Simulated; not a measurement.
**C₄H₆O: one molecule under many settings**

Aim: run C₄H₆O under a spread of inputs, and see what each costs and gives.

Program: an electronic-structure code, Gaussian basis. Level of theory: the settings change from run to run. These are calculated values, not measurements.

## 1. The relaxed structure

An earlier PBE0-D4 in a triple-zeta def2 set relaxation fixed the geometry.

SMILES `C#CCOC`, 11 atoms, charge 0, spin multiplicity 1.

Atoms are counted from 1 here; the program's logs count them from 0.

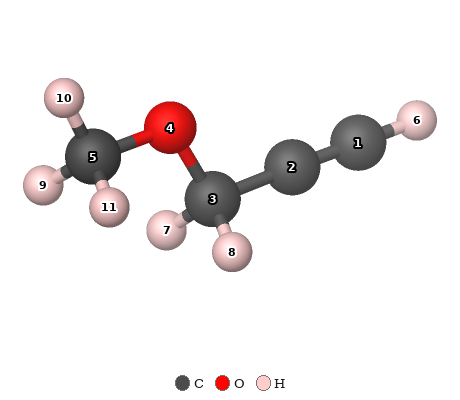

The structure; carbon dark grey, oxygen red, hydrogen pink; atoms are numbered from 1 in the order of the file.

## 2. wB97X-V/def2-mTZVPP

The input, in.yaml:

```yaml
crystal:
  periodic: [false, false, false]
  atoms:
    - {symbol: C, position_ang: [-2.525281, 1.290723, 0.521300]}
    - {symbol: C, position_ang: [-1.445708, 0.898804, 0.177499]}
    - {symbol: C, position_ang: [-0.135648, 0.448671, -0.259174]}
    - {symbol: O, position_ang: [0.228786, -0.725138, 0.418474]}
    - {symbol: C, position_ang: [1.491109, -1.181698, 0.013910]}
    - {symbol: H, position_ang: [-3.484186, 1.633700, 0.830475]}
    - {symbol: H, position_ang: [-0.155289, 0.276621, -1.347260]}
    - {symbol: H, position_ang: [0.601944, 1.246165, -0.075108]}
    - {symbol: H, position_ang: [1.510920, -1.416545, -1.059626]}
    - {symbol: H, position_ang: [1.703889, -2.088706, 0.578746]}
    - {symbol: H, position_ang: [2.274864, -0.439596, 0.221364]}
basis:
  gaussian: {orbitals: def2-mTZVPP}
hamiltonian: {xc: {name: wB97X-V}}
output: {forces: true}
```

On the command line:

```console
$ dft run in.yaml --threads 4 --pin off --events-out ev --progress --plain --max-ram 10444MiB
```

Log (excerpt; [...] marks lines left out):

```text
Functional definition: wB97X-V
  name "wB97X-V"
  cite "Mardirossian & Head-Gordon, Phys. Chem. Chem. Phys. 16, 9904 (2014) doi:10.1039/C3CP54374A"
  cite "Becke, J. Chem. Phys. 107, 8554 (1997) doi:10.1063/1.475007"
  cite "Vydrov & Van Voorhis, J. Chem. Phys. 133, 244103 (2010) doi:10.1063/1.3521275"
[...]
      + integral(e_c_pw_opposite_spin*poly(b97_u_opposite, cos0, cos1)) + vv10(b, c)
1209 factors; integrals over basis functions are off by at most 1.0e-3 eV
283 factors; integrals over basis functions are off by at most 1.0e-5 eV
[...]
mean field -6290.37846222 eV, -231.1671447151 hartree, gradient 3.1e-5 eV, S^2 0.000000; 0 other end points of the search recorded, 0 dependent functions left out
[...]
reference -6290.37846050 eV, -231.1671446518 hartree; 19, 19 occupied and 111, 111 virtual orbitals, 1209 factors
Total energy: -6290.37846050 eV, -231.1671446518 hartree
Atom 0 at    -2.525281     1.290723     0.521300 Å, force     0.095210    -0.030356    -0.033730 eV/Å
Atom 1 at    -1.445708     0.898804     0.177499 Å, force    -0.417570     0.127121     0.151813 eV/Å
Atom 2 at    -0.135648     0.448671    -0.259174 Å, force     0.293848     0.170761    -0.305127 eV/Å
Atom 3 at     0.228786    -0.725138     0.418474 Å, force    -0.251538    -0.130695     0.249544 eV/Å
Atom 4 at     1.491109    -1.181698     0.013910 Å, force     0.327077    -0.128722    -0.096915 eV/Å
Atom 5 at    -3.484186     1.633700     0.830475 Å, force    -0.074171     0.024312     0.025786 eV/Å
Atom 6 at    -0.155289     0.276621    -1.347260 Å, force    -0.014784    -0.022635    -0.027751 eV/Å
Atom 7 at     0.601944     1.246165    -0.075108 Å, force     0.018315     0.019675     0.027837 eV/Å
Atom 8 at     1.510920    -1.416545    -1.059626 Å, force    -0.018999    -0.015854    -0.052645 eV/Å
Atom 9 at     1.703889    -2.088706     0.578746 Å, force     0.014843    -0.057720     0.035189 eV/Å
Atom 10 at     2.274864    -0.439596     0.221364 Å, force     0.027769     0.044114     0.026000 eV/Å
Dipole moment:     0.251129     0.083665    -0.213509 e Å
```

Run time: 5.5 s. Hardware: 4 threads of Arm Neoverse V1, shared host.

Largest force 0.462 eV/Å, dipole 1.63 D.

## 3. BLYP/6-31++G**

Options: D4 dispersion.

in.yaml, as its differences from that of step 2:

```diff
@@ -15,4 +15,4 @@
 basis:
-  gaussian: {orbitals: def2-mTZVPP}
-hamiltonian: {xc: {name: wB97X-V}}
+  gaussian: {orbitals: "6-31++G**"}
+hamiltonian: {xc: {name: BLYP}, dispersion: d4}
 output: {forces: true}
```

Same command.

Log (excerpt; [...] marks lines left out):

```text
Functional definition: BLYP
  name "BLYP"
  cite "Becke, Phys. Rev. A 38, 3098 (1988) doi:10.1103/PhysRevA.38.3098"
  cite "Lee, Yang & Parr, Phys. Rev. B 37, 785 (1988) doi:10.1103/PhysRevB.37.785"
[...]
1294 factors; their error is unknown
[...]
mean field -6288.20169636 eV, -231.0871500449 hartree, gradient 3.0e-5 eV, S^2 0.000000; 0 other end points of the search recorded, 0 dependent functions left out
[...]
reference -6288.20214817 eV, -231.0871666487 hartree; 19, 19 occupied and 112, 112 virtual orbitals, 1294 factors
Total energy: -6288.58871326 eV, -231.1013726539 hartree
Atom 0 at    -2.525281     1.290723     0.521300 Å, force    -1.660311     0.614311     0.519847 eV/Å
Atom 1 at    -1.445708     0.898804     0.177499 Å, force     1.430597    -0.520782    -0.454365 eV/Å
Atom 2 at    -0.135648     0.448671    -0.259174 Å, force    -0.225130     0.593148    -0.318049 eV/Å
Atom 3 at     0.228786    -0.725138     0.418474 Å, force    -0.555084    -0.567507     0.763572 eV/Å
Atom 4 at     1.491109    -1.181698     0.013910 Å, force     0.594738    -0.290199    -0.133335 eV/Å
Atom 5 at    -3.484186     1.633700     0.830475 Å, force    -0.264255     0.088598     0.089849 eV/Å
Atom 6 at    -0.155289     0.276621    -1.347260 Å, force     0.029145    -0.042884    -0.368833 eV/Å
Atom 7 at     0.601944     1.246165    -0.075108 Å, force     0.265525     0.259651     0.028173 eV/Å
Atom 8 at     1.510920    -1.416545    -1.059626 Å, force     0.035156    -0.086923    -0.351559 eV/Å
Atom 9 at     1.703889    -2.088706     0.578746 Å, force     0.070180    -0.273029     0.166400 eV/Å
Atom 10 at     2.274864    -0.439596     0.221364 Å, force     0.279439     0.225616     0.058299 eV/Å
Dipole moment:     0.236249     0.084389    -0.205202 e Å
```

Wall time 1.6 s (4 threads of Arm Neoverse V1, shared host).

Largest force 1.845 eV/Å, dipole 1.56 D.

## 4. PBE0/pcseg-2

Options: charge +1, multiplicity 2, atoms shaken by 0.15 Å, high accuracy, the search for lower states set to light.

The input, in.yaml:

```yaml
crystal:
  periodic: [false, false, false]
  atoms:
    - {symbol: C, position_ang: [-2.635524, 1.312607, 0.430380]}
    - {symbol: C, position_ang: [-1.381234, 0.790938, 0.159617]}
    - {symbol: C, position_ang: [-0.076722, 0.490903, -0.298792]}
    - {symbol: O, position_ang: [0.180649, -0.657577, 0.474665]}
    - {symbol: C, position_ang: [1.606442, -0.816593, 0.127571]}
    - {symbol: H, position_ang: [-3.553468, 1.490422, 0.864148]}
    - {symbol: H, position_ang: [-0.414631, 0.353508, -1.352952]}
    - {symbol: H, position_ang: [0.645419, 1.173607, -0.043680]}
    - {symbol: H, position_ang: [1.655749, -1.162014, -0.846072]}
    - {symbol: H, position_ang: [1.583320, -2.081458, 0.698719]}
    - {symbol: H, position_ang: [2.434755, -0.196942, 0.266446]}
basis:
  gaussian: {orbitals: pcseg-2}
total_charge: 1
magnetization: {spin_polarized: true, initial_magnetization: 1}
hamiltonian: {xc: {name: PBE0}}
accuracy: high
scf: {lower_state_search: light}
output: {forces: true}
```

Launched as before.

Log (excerpt; [...] marks lines left out):

```text
Functional definition: PBE0
  name "PBE0"
  cite "Adamo & Barone, J. Chem. Phys. 110, 6158 (1999) doi:10.1063/1.478522"
  cite "Perdew, Burke & Ernzerhof, Phys. Rev. Lett. 77, 3865 (1996) doi:10.1103/PhysRevLett.77.3865"
  parent pbe
[...]
4289 factors; integrals over basis functions are off by at most 1.8e-8 eV
[...]
mean field -6271.71401175 eV, -230.4812388114 hartree, gradient 8.7e-8 eV, S^2 0.758126; 6 other end points of the search recorded, 0 dependent functions left out
[...]
reference -6271.71401552 eV, -230.4812389498 hartree; 19, 18 occupied and 215, 216 virtual orbitals, 4289 factors
Total energy: -6271.71401552 eV, -230.4812389498 hartree
Atom 0 at    -2.635524     1.312607     0.430380 Å, force     9.668542    -3.741331    -2.490450 eV/Å
Atom 1 at    -1.381234     0.790938     0.159617 Å, force    -8.899401     5.182416     1.668213 eV/Å
Atom 2 at    -0.076722     0.490903    -0.298792 Å, force    -4.457936    -2.613230     2.208867 eV/Å
Atom 3 at     0.180649    -0.657577     0.474665 Å, force     3.297267     1.822364    -2.133517 eV/Å
Atom 4 at     1.606442    -0.816593     0.127571 Å, force    -2.307029    -8.813698     3.119887 eV/Å
Atom 5 at    -3.553468     1.490422     0.864148 Å, force    -1.875838     0.341118     0.788015 eV/Å
Atom 6 at    -0.414631     0.353508    -1.352952 Å, force     0.999802    -0.226054    -0.593122 eV/Å
Atom 7 at     0.645419     1.173607    -0.043680 Å, force     1.693445     2.544546    -0.365961 eV/Å
Atom 8 at     1.655749    -1.162014    -0.846072 Å, force    -0.156943    -0.356386    -2.376737 eV/Å
Atom 9 at     1.583320    -2.081458     0.698719 Å, force     1.445155     4.102795    -1.385852 eV/Å
Atom 10 at     2.434755    -0.196942     0.266446 Å, force     0.592935     1.757460     1.560656 eV/Å
Dipole moment:    -0.602046     0.633282    -0.230385 e Å
```

It took 38 s on 4 threads of Arm Neoverse V1, shared host; peak memory 1.7 GiB.

Largest force 10.662 eV/Å, ⟨S²⟩ 0.758.

## 5. PBEsol/pcseg-2

Set apart from the defaults: charge +1, multiplicity 2, restricted open-shell orbitals, D3(BJ) dispersion, high accuracy.

The input, in.yaml:

```yaml
crystal:
  periodic: [false, false, false]
  atoms:
    - {symbol: C, position_ang: [-2.525281, 1.290723, 0.521300]}
    - {symbol: C, position_ang: [-1.445708, 0.898804, 0.177499]}
    - {symbol: C, position_ang: [-0.135648, 0.448671, -0.259174]}
    - {symbol: O, position_ang: [0.228786, -0.725138, 0.418474]}
    - {symbol: C, position_ang: [1.491109, -1.181698, 0.013910]}
    - {symbol: H, position_ang: [-3.484186, 1.633700, 0.830475]}
    - {symbol: H, position_ang: [-0.155289, 0.276621, -1.347260]}
    - {symbol: H, position_ang: [0.601944, 1.246165, -0.075108]}
    - {symbol: H, position_ang: [1.510920, -1.416545, -1.059626]}
    - {symbol: H, position_ang: [1.703889, -2.088706, 0.578746]}
    - {symbol: H, position_ang: [2.274864, -0.439596, 0.221364]}
basis:
  gaussian: {orbitals: pcseg-2}
total_charge: 1
magnetization: {spin_polarized: false, initial_magnetization: 1}
hamiltonian: {xc: {name: PBEsol}, dispersion: d3bj}
accuracy: high
output: {forces: true}
```

Same command.

Log (excerpt; [...] marks lines left out):

```text
Functional definition: PBEsol
  name "PBEsol"
  cite "Perdew et al., Phys. Rev. Lett. 100, 136406 (2008) doi:10.1103/PhysRevLett.100.136406"
  cite "Perdew, Burke & Ernzerhof, Phys. Rev. Lett. 77, 3865 (1996) doi:10.1103/PhysRevLett.77.3865"
  parent pbesol
[...]
4216 factors; integrals over basis functions are off by at most 2.2e-8 eV
[...]
mean field -6250.25216295 eV, -229.6925304155 hartree, gradient 4.8e-8 eV, S^2 0.750000; 7 other end points of the search recorded, 0 dependent functions left out
[...]
reference -6250.25216785 eV, -229.6925305953 hartree; 19, 18 occupied and 215, 216 virtual orbitals, 4216 factors
Total energy: -6250.31896947 eV, -229.6949855096 hartree
Atom 0 at    -2.525281     1.290723     0.521300 Å, force    -1.588192     0.604400     0.484421 eV/Å
Atom 1 at    -1.445708     0.898804     0.177499 Å, force     2.753493    -0.776612    -1.046431 eV/Å
Atom 2 at    -0.135648     0.448671    -0.259174 Å, force    -1.876591    -0.347192     1.380872 eV/Å
Atom 3 at     0.228786    -0.725138     0.418474 Å, force     0.267451     0.582720    -0.603260 eV/Å
Atom 4 at     1.491109    -1.181698     0.013910 Å, force     0.366441    -0.727814     0.336570 eV/Å
Atom 5 at    -3.484186     1.633700     0.830475 Å, force    -0.560800     0.203355     0.178831 eV/Å
Atom 6 at    -0.155289     0.276621    -1.347260 Å, force     0.111976    -0.008038    -0.529244 eV/Å
Atom 7 at     0.601944     1.246165    -0.075108 Å, force     0.400552     0.361093    -0.044432 eV/Å
Atom 8 at     1.510920    -1.416545    -1.059626 Å, force    -0.040954     0.035452    -0.333259 eV/Å
Atom 9 at     1.703889    -2.088706     0.578746 Å, force     0.004049    -0.223336     0.167905 eV/Å
Atom 10 at     2.274864    -0.439596     0.221364 Å, force     0.162575     0.295973     0.008026 eV/Å
Dipole moment:     0.123576     0.219254    -0.240875 e Å
```

Wall time 26 s (4 threads of Arm Neoverse V1, shared host); peak memory 1.6 GiB.

Largest force 3.046 eV/Å.

(Continued in part 2 of 2.)
